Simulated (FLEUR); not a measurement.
# TbO2: which magnetic order is lowest, part 2 of 3

A self-consistent run ends on one state, which hangs on the start. Several orders of TbO2 are started in FLEUR and their energies compared.

FLEUR MaX-R8.1; PBEsol with U = 4.3 eV, J = 0.7 eV on Tb f; all-electron FLAPW, Dirac cores, scalar-relativistic bands.

So far, largest spin moment in the muffin-tin sphere (μB): step 2 (order 1, typed as ferro +) 6.46.

## (3) Start 2: antiferro q=(0,0,1/2) +-

An opposed order shows whether neighbours prefer unlike signs.

The cell is doubled to 6 atoms to hold this order. The mesh is halved along the doubled vector, so that both cells sample the same points. The k list default-1 (kpts.xml, not shown) is a Γ-centred 8×8×4 mesh.

inp.xml reads:

```
<?xml version="1.0" encoding="UTF-8" standalone="no"?>
<fleurInput fleurInputVersion="0.39">
   <comment>
      TbO2
   </comment>
   <calculationSetup>
      <cutoffs Kmax="4.0" Gmax="14.0" GmaxXC="14.0" numbands="0"/>
      <scfLoop itmax="130" minDistance="0.0001" maxIterBroyd="15" imix="Anderson" alpha="0.05" precondParam="0.0" spinf="2.0" sdNocoIR="T"/>
      <coreElectrons ctail="T" frcor="F" kcrel="1" coretail_lmax="0"/>
      <xcFunctional name="PBEs" relativisticCorrections="F"/>
      <magnetism jspins="2"/>
      <soc l_soc="F" theta="0.0" phi="0.0" spav="F"/>
      <expertModes spex="0" secvar="F"/>
      <geometryOptimization l_f="F" forcealpha="1.0" forcemix="BFGS" epsdisp="0.00001" epsforce="0.00001"/>
      <ldaU l_linMix="F" mixParam="0.05" spinf="1.0"/>
   </calculationSetup>
   <cell>
      <bzIntegration valenceElectrons="62.0" mode="hist" fermiSmearingEnergy="0.00110248">
         <kPointListSelection listName="default-1"/>
         <xi:include xmlns:xi="http://www.w3.org/2001/XInclude" href="kpts.xml"> </xi:include>
      </bzIntegration>
      <xi:include xmlns:xi="http://www.w3.org/2001/XInclude" href="sym.xml"> </xi:include>
      <bulkLattice scale="1.0">
         <bravaisMatrix>
            <row-1>    0.0000000000000000     4.9321851852059995     4.9321851852059995</row-1>
            <row-2>    4.9321851852059995     0.0000000000000000     4.9321851852059995</row-2>
            <row-3>    9.8643703704119989     9.8643703704119989     0.0000000000000000</row-3>
         </bravaisMatrix>
      </bulkLattice>
   </cell>
   <atomSpecies>
      <species name="Terbium (T6.001" element="Tb" atomicNumber="65">
         <mtSphere radius="2.66" gridPoints="879" logIncrement="0.015"/>
         <atomicCutoffs lmax="10" lnonsphr="8"/>
         <electronConfig flipSpins="F">
            <coreConfig>(1s1/2) (2s1/2) (2p1/2) (2p3/2) (3s1/2) (3p1/2) (3p3/2) (4s1/2) (3d3/2) (3d5/2) (4p1/2) (4p3/2) (4d3/2) (4d5/2)</coreConfig>
            <valenceConfig>(5s1/2) (5p1/2) (5p3/2) (6s1/2) (4f5/2) (4f7/2)</valenceConfig>
            <stateOccupation state="(4f5/2)" spinUp="3.0" spinDown="0.8571428571429"/>
            <stateOccupation state="(4f7/2)" spinUp="4.0" spinDown="1.1428571428571"/>
         </electronConfig>
         <energyParameters s="6" p="6" d="5" f="4"/>
         <ldaU l="3" U="4.3" J="0.7" l_amf="F"/>
         <lo type="SCLO" l="0" n="5" eDeriv="0"/>
         <lo type="SCLO" l="1" n="5" eDeriv="0"/>
      </species>
      <species name="Terbium (T-6.001" element="Tb" atomicNumber="65">
         <mtSphere radius="2.66" gridPoints="879" logIncrement="0.015"/>
         <atomicCutoffs lmax="10" lnonsphr="8"/>
         <electronConfig flipSpins="F">
            <coreConfig>(1s1/2) (2s1/2) (2p1/2) (2p3/2) (3s1/2) (3p1/2) (3p3/2) (4s1/2) (3d3/2) (3d5/2) (4p1/2) (4p3/2) (4d3/2) (4d5/2)</coreConfig>
            <valenceConfig>(5s1/2) (5p1/2) (5p3/2) (6s1/2) (4f5/2) (4f7/2)</valenceConfig>
            <stateOccupation state="(4f5/2)" spinUp="0.8571428571429" spinDown="3.0"/>
            <stateOccupation state="(4f7/2)" spinUp="1.1428571428571" spinDown="4.0"/>
         </electronConfig>
         <energyParameters s="6" p="6" d="5" f="4"/>
         <ldaU l="3" U="4.3" J="0.7" l_amf="F"/>
         <lo type="SCLO" l="0" n="5" eDeriv="0"/>
         <lo type="SCLO" l="1" n="5" eDeriv="0"/>
      </species>
      <species name="Oxygen (O)" element="O" atomicNumber="8">
         <mtSphere radius="1.5" gridPoints="497" logIncrement="0.021"/>
         <atomicCutoffs lmax="6" lnonsphr="4"/>
         <electronConfig flipSpins="F">
            <coreConfig>(1s1/2)</coreConfig>
            <valenceConfig>(2s1/2) (2p1/2) (2p3/2)</valenceConfig>
            <stateOccupation state="(2p1/2)" spinUp="0.666667" spinDown="0.666667"/>
            <stateOccupation state="(2p3/2)" spinUp="1.333333" spinDown="1.333333"/>
         </electronConfig>
         <energyParameters s="2" p="2" d="3" f="4"/>
      </species>
   </atomSpecies>
   <atomGroups>
      <atomGroup species="Terbium (T6.001">
         <relPos label="                   1">.0000000000 .0000000000 .0000000000</relPos>
         <force calculate="T" relaxXYZ="TTT"/>
      </atomGroup>
      <atomGroup species="Terbium (T-6.001">
         <relPos label="                   2">.0000000000 .0000000000 1.000/2.000</relPos>
         <force calculate="T" relaxXYZ="TTT"/>
      </atomGroup>
      <atomGroup species="Oxygen (O)">
         <relPos label="                   3">1.000/4.000 1.000/4.000 1.000/8.000</relPos>
         <relPos label="                   6">-1.000/4.000 -1.000/4.000 -1.000/8.000</relPos>
         <force calculate="T" relaxXYZ="TTT"/>
      </atomGroup>
      <atomGroup species="Oxygen (O)">
         <relPos label="                   4">1.000/4.000 1.000/4.000 -3.000/8.000</relPos>
         <relPos label="                   5">-1.000/4.000 -1.000/4.000 3.000/8.000</relPos>
         <force calculate="T" relaxXYZ="TTT"/>
      </atomGroup>
   </atomGroups>
   <output dos="F" band="F" slice="F">
      <bandDOS minEnergy="-.5*Htr" maxEnergy="0.5*Htr" sigma="0.015" storeEVData="T"/>
      <plotting iplot="0" polar="F">
         <plot TwoD="T" vec1="  1.0  0.0  0.0" vec2="  0.0  1.0  0.0" vec3="  0.0  0.0  1.0" zero="  0.0  0.0  0.0" file="plot"/>
      </plotting>
      <moessbauerParams electricFieldGradient="F" isomerShift="F" coreHyperfine="F" valenceHyperfine="F"/>
   </output>
</fleurInput>
```

crystal.txt reads:

```
TbO2
&input film=F cartesian=F /
0.00000000000  2.61000000000  2.61000000000
2.61000000000  0.00000000000  2.61000000000
5.22000000000  5.22000000000  0.00000000000
1.8897261246
1.0 1.0 1.0

6
65 0.00000000000  0.00000000000  0.00000000000 : 6.001
65 0.00000000000  0.00000000000  0.50000000000 : -6.001
8 0.25000000000  0.25000000000  0.12500000000
8 0.25000000000  0.25000000000  0.62500000000
8 0.75000000000  0.75000000000  0.37500000000
8 0.75000000000  0.75000000000  0.87500000000

&kpt div1=8 div2=8 div3=4 gamma=T /
```

Launch:

```sh
$ OMP_NUM_THREADS=1 inpgen -f crystal.txt > inpgen.log  # inp.xml is then edited as shown
$ OMP_NUM_THREADS=1 mpirun -n 4 fleur_MPI > fleur.log
```

What it wrote:

```text
[banner, memory and clock lines left out]
Welcome to FLEUR        (www.flapw.de)
      MaX-Release 8.1          (www.max-centre.eu)

 ========== k-point set info ==========
 Selected k-point list: default-1
 k-point list type: mesh
 0 x 0 x 0
 Number of k points: 80

 ------------Calculation Setup---------------------------
 Number of PE/node        :            4
 Number of OMP-threads    :            1
 k-points in parallel     :            4
 pe's per k-point         :            1
 No of k-point loops      :           20
 Eigenvalue solver        :       lapack
 Number of basis functions:          576
 Approximate size of matrices (H+S) per k-point:         0.005 GB
 [... lines of the core solver left out ...]
 Iteration:     1   Distance:      62.23282336 me/bohr^3
 [... lines of the core solver left out ...]
[... rest left out ...]

--- out.xml (last complete iteration) ---
<iteration numberForCurrentRun="   38" overallNumber="   38">
         [... left out ...]
         <bandgap value="0.7526099244" units="eV"/>
         <sumValenceSingleParticleEnergies value="-5.6718165147" units="Htr"/>
         <FermiEnergy value="0.3204379861" units="Htr"/>
         <valenceDensity>
            <mtCharges spin="1">
               <mtCharge atomType="1" total="11.7271341" s="1.0841463" p="3.0405955" d="0.5102162" f="7.0552363"/>
               <mtCharge atomType="2" total="5.2995861" s="1.0792085" p="3.0155736" d="0.4713932" f="0.6965296"/>
               <mtCharge atomType="3" total="2.4697238" s="0.7522440" p="1.7135211" d="0.0033938" f="0.0004725"/>
               <mtCharge atomType="4" total="2.3782156" s="0.7497103" p="1.6246544" d="0.0033246" f="0.0004439"/>
            </mtCharges>
            <mtCharges spin="2">
               <mtCharge atomType="1" total="5.2995877" s="1.0792078" p="3.0155726" d="0.4713904" f="0.6965367"/>
               <mtCharge atomType="2" total="11.7271401" s="1.0841469" p="3.0405965" d="0.5102184" f="7.0552373"/>
               <mtCharge atomType="3" total="2.3782149" s="0.7497102" p="1.6246538" d="0.0033246" f="0.0004439"/>
               <mtCharge atomType="4" total="2.4697216" s="0.7522440" p="1.7135188" d="0.0033937" f="0.0004725"/>
            </mtCharges>
            <spinDependentCharge spin="1" total="31.0000000" interstitial="4.2774011" mtSpheres="26.7225989"/>
            <spinDependentCharge spin="2" total="31.0000000" interstitial="4.2773993" mtSpheres="26.7226007"/>
            <totalCharge value="62.0000000000"/>
         </valenceDensity>
         [... left out ...]
         <magneticMomentsInMTSpheres units="muBohr">
            <globalMagMoment atomType="1" vec="0.00000   0.00000   6.42807"/>
            <localMagMoment atomType="1" vec="0.00000   0.00000   6.42807"/>
            <globalMagMoment atomType="2" vec="0.00000   0.00000  -6.42808"/>
            <localMagMoment atomType="2" vec="0.00000   0.00000  -6.42808"/>
            <globalMagMoment atomType="3" vec="0.00000   0.00000   0.09151"/>
            <localMagMoment atomType="3" vec="0.00000   0.00000   0.09151"/>
            <globalMagMoment atomType="4" vec="0.00000   0.00000  -0.09151"/>
            <localMagMoment atomType="4" vec="0.00000   0.00000  -0.09151"/>
         </magneticMomentsInMTSpheres>
         [... left out ...]
         <totalEnergy value="   -23730.7136440807" units="Htr">
            <sumOfEigenvalues value="   -14554.5695819377">
               <coreElectrons value="-14548.8977654230"/>
               <valenceElectrons value="-5.6718165147"/>
            </sumOfEigenvalues>
            <densityCoulombPotentialIntegral value="-39768.5671752891"/>
            <densityEffectivePotentialIntegral value="-40478.8588647011"/>
            <chargeDenXCDenIntegral value="-539.9952439167"/>
            <FockExchangeEnergyValence value="0.0000000000"/>
            <FockExchangeEnergyCore value="0.0000000000"/>
         [... left out ...]
            <dftUCorrection value="-0.9599677815"/>
            <tkbTimesEntropy value="0.0000000000"/>
            <freeEnergy value="-23730.7136440807"/>
            <extrapolationTo0K value="-23730.7136440807"/>
         </totalEnergy>
         [... left out ...]
         <ldaUDensityMatrixConvergence>
            <distance spin="1" distance="0.000001"/>
            <distance spin="2" distance="0.000001"/>
         </ldaUDensityMatrixConvergence>
         <densityConvergence units="me/bohr^3">
            <chargeDensity spin="1" distance="0.0000111508"/>
            <chargeDensity spin="2" distance="0.0000110952"/>
            <overallChargeDensity distance="0.0000162476"/>
            <spinDensity distance="0.0000151955"/>
         </densityConvergence>
      </iteration>
```

Run time: 2 min. Hardware: 4 MPI ranks of AMD EPYC 9R45, shared host; peak memory 0.51 GiB; 7.8 min of CPU time.

Spin moment in the muffin-tin sphere by atom:

```tsv
atom	spin moment in the muffin-tin sphere (μB)
Tb1	6.43
Tb2	-6.43
O3	0.09
O4	-0.09
O5	-0.09
O6	0.09
```

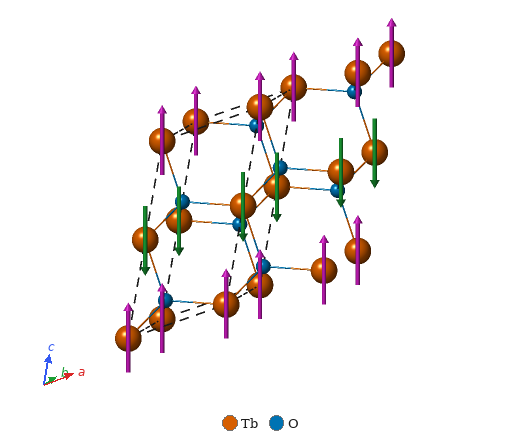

Spin moment in the muffin-tin sphere as arrows, the longest 6.43 μB. Up and down stand for the sign. Arrows give size and sign along the axis of quantisation, drawn up and down the page. The two directions have two colours. 2×1×1 cells are drawn. Some periodic images of atoms are drawn too.

Numbers from this step:

```yaml
free_energy: -645745.6149 eV
program_s_band_gap_on_this_mesh_in_a_metal_only_a_level_spacing: 0.7526 eV
magnetization: 0 μB
final_state: antiferromagnetic
```

It lies 25.9 meV a seeded atom under the first start, and its largest moment is 6.43 μB against 6.46 μB.

## (4) Another try

A slip in the input shows what the program catches and what it lets pass.

inp.xml reads:

```
<?xml version="1.0" encoding="UTF-8" standalone="no"?>
<fleurInput fleurInputVersion="0.39">
   <comment>
      TbO2
   </comment>
   <calculationSetup>
      <cutoffs kmax="4.0" Gmax="14.0" GmaxXC="14.0" numbands="0"/>
      <scfLoop itmax="100" minDistance="0.0001" maxIterBroyd="15" imix="Anderson" alpha="0.05" precondParam="0.0" spinf="2.0" sdNocoIR="T"/>
      <coreElectrons ctail="T" frcor="F" kcrel="1" coretail_lmax="0"/>
      <xcFunctional name="PBEs" relativisticCorrections="F"/>
      <magnetism jspins="2"/>
      <soc l_soc="F" theta="0.0" phi="0.0" spav="F"/>
      <expertModes spex="0" secvar="F"/>
      <geometryOptimization l_f="F" forcealpha="1.0" forcemix="BFGS" epsdisp="0.00001" epsforce="0.00001"/>
      <ldaU l_linMix="F" mixParam="0.05" spinf="1.0"/>
   </calculationSetup>
   <cell>
      <bzIntegration valenceElectrons="31.0" mode="hist" fermiSmearingEnergy="0.00110248">
         <kPointListSelection listName="default-1"/>
         <xi:include xmlns:xi="http://www.w3.org/2001/XInclude" href="kpts.xml"> </xi:include>
      </bzIntegration>
      <xi:include xmlns:xi="http://www.w3.org/2001/XInclude" href="sym.xml"> </xi:include>
      <bulkLattice scale="1.0">
         <bravaisMatrix>
            <row-1>    0.0000000000000000     4.9321851852059995     4.9321851852059995</row-1>
            <row-2>    4.9321851852059995     0.0000000000000000     4.9321851852059995</row-2>
            <row-3>    4.9321851852059995     4.9321851852059995     0.0000000000000000</row-3>
         </bravaisMatrix>
      </bulkLattice>
   </cell>
   <atomSpecies>
      <species name="Terbium (T6.001" element="Tb" atomicNumber="65">
         <mtSphere radius="2.66" gridPoints="879" logIncrement="0.015"/>
         <atomicCutoffs lmax="10" lnonsphr="8"/>
         <electronConfig flipSpins="F">
            <coreConfig>(1s1/2) (2s1/2) (2p1/2) (2p3/2) (3s1/2) (3p1/2) (3p3/2) (4s1/2) (3d3/2) (3d5/2) (4p1/2) (4p3/2) (4d3/2) (4d5/2)</coreConfig>
            <valenceConfig>(5s1/2) (5p1/2) (5p3/2) (6s1/2) (4f5/2) (4f7/2)</valenceConfig>
            <stateOccupation state="(4f5/2)" spinUp="3.0" spinDown="0.8571428571429"/>
            <stateOccupation state="(4f7/2)" spinUp="4.0" spinDown="1.1428571428571"/>
         </electronConfig>
         <energyParameters s="6" p="6" d="5" f="4"/>
         <ldaU l="3" U="4.3" J="0.7" l_amf="F"/>
         <lo type="SCLO" l="0" n="5" eDeriv="0"/>
         <lo type="SCLO" l="1" n="5" eDeriv="0"/>
      </species>
      <species name="Oxygen (O)" element="O" atomicNumber="8">
         <mtSphere radius="1.5" gridPoints="497" logIncrement="0.021"/>
         <atomicCutoffs lmax="6" lnonsphr="4"/>
         <electronConfig flipSpins="F">
            <coreConfig>(1s1/2)</coreConfig>
            <valenceConfig>(2s1/2) (2p1/2) (2p3/2)</valenceConfig>
            <stateOccupation state="(2p1/2)" spinUp="0.666667" spinDown="0.666667"/>
            <stateOccupation state="(2p3/2)" spinUp="1.333333" spinDown="1.333333"/>
         </electronConfig>
         <energyParameters s="2" p="2" d="3" f="4"/>
      </species>
   </atomSpecies>
   <atomGroups>
      <atomGroup species="Terbium (T6.001">
         <relPos label="                   1">.0000000000 .0000000000 .0000000000</relPos>
         <force calculate="T" relaxXYZ="TTT"/>
      </atomGroup>
      <atomGroup species="Oxygen (O)">
         <relPos label="                   2">1.000/4.000 1.000/4.000 1.000/4.000</relPos>
         <relPos label="                   3">-1.000/4.000 -1.000/4.000 -1.000/4.000</relPos>
         <force calculate="T" relaxXYZ="TTT"/>
      </atomGroup>
   </atomGroups>
   <output dos="F" band="F" slice="F">
      <bandDOS minEnergy="-.5*Htr" maxEnergy="0.5*Htr" sigma="0.015" storeEVData="T"/>
      <plotting iplot="0" polar="F">
         <plot TwoD="T" vec1="  1.0  0.0  0.0" vec2="  0.0  1.0  0.0" vec3="  0.0  0.0  1.0" zero="  0.0  0.0  0.0" file="plot"/>
      </plotting>
      <moessbauerParams electricFieldGradient="F" isomerShift="F" coreHyperfine="F" valenceHyperfine="F"/>
   </output>
</fleurInput>
```

crystal.txt reads:

```
TbO2
&input film=F cartesian=F /
0.00000000000  2.61000000000  2.61000000000
2.61000000000  0.00000000000  2.61000000000
2.61000000000  2.61000000000  0.00000000000
1.8897261246
1.0 1.0 1.0

3
65 0.00000000000  0.00000000000  0.00000000000 : 6.001
8 0.25000000000  0.25000000000  0.25000000000
8 0.75000000000  0.75000000000  0.75000000000

&kpt div1=8 div2=8 div3=8 gamma=T /
```

What it wrote:

```text
Welcome to FLEUR        (www.flapw.de)
      MaX-Release 8.1          (www.max-centre.eu)
inp.xml:7: Schemas validity error : Element 'cutoffs', attribute 'kmax': The attribute 'kmax' is not allowed.
inp.xml:7: Schemas validity error : Element 'cutoffs': The attribute 'Kmax' is required but missing.
**************FLEUR-Error*****************
Error message: XML document cannot be validated against Schema.
Error occurred in subroutine: xml%ValidateDoc
Hint: If there are no details listed above this message use 'xmllint --xinclude --schema FleurInputSchema.xsd inp.xml'.
Error from PE:0/4
*****************************************

Memory (rank 0): 0.029 GB (peak 0.026 GB)
```

Wall time 2.6 s (4 MPI ranks); peak memory 0.24 GiB.

The program refused the input before any cycle.

The program's message: “XML document cannot be validated against Schema.”

The fault in the input: a misspelt attribute.

The schema is strict about names and their case: Kmax.

## (5) Energies of the orders

Free energies are divided by the number of seeded atoms, so that cells of unlike size compare. Wavevectors q in the names are fractions of the primitive cell's reciprocal vectors.

Orders:

```tsv
start	final state	typed order kept	energy over the lowest (meV a seeded atom)	largest sphere moment (μB)	net moment (μB a primitive cell)	mesh matched	CPU time (s)
ferro +	ferromagnetic	yes	25.92	6.455	7	yes	62.12
antiferro q=(0,0,1/2) +-	antiferromagnetic	yes	0	6.428	0	yes	469.5
```

(Continued in part 3 of 3.)

[Logs and program files are shortened in this print: banners, set-up blocks, solver, clock and traceback lines can be left out without a mark of their own.]

[Logs are printed without paths, hosts, clocks, repeated set-up lines and the standing remarks that a program may print on its own settings, such as how far it seeks lower states.]

[Hosts, paths, dates, database ids (printed as entryN), source tags and the programs' standing remarks are cut or masked in the printed files.]

[Where a cell is said to come from a database of computed structures, the database is the Materials Project.]
